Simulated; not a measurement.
# How KBr expands on heating

KBr in the cubic space group Fm3̄m, with a = 6.609 Å. Computed with r²SCAN phonons in the quasi-harmonic approximation.

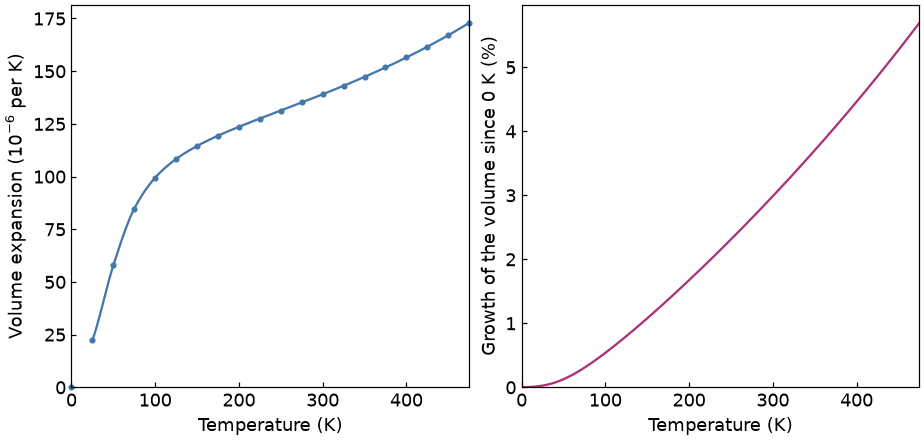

At 300 K the volume grows by 139.0 × 10⁻⁶ per kelvin, which is 46.3 × 10⁻⁶ for a length. From 0 to 475 K the volume grows by 5.69 % in all. These are quasi-harmonic values: phonons at several volumes, no other anharmonic effects.

Wall times in the study that this comes from, which may hold more runs than are used here (unnamed code, r2SCAN, KBr, 2 atoms), all on 4 threads of Arm Neoverse V1, shared host:

| run | k-mesh | cutoff | q-mesh | wall time |
| --- | --- | --- | --- | --- |
| SCF | 6×6×6 | 500 eV | – | 1.7 s |
| cell relaxation | 6×6×6 | 500 eV | – | 3.2 s |
| cell relaxation | 8×8×8 | 500 eV | – | 6.1 s |
| DFPT phonons and thermal expansion | 8×8×8 | 580 eV | 4×4×4 | 2.1 h |
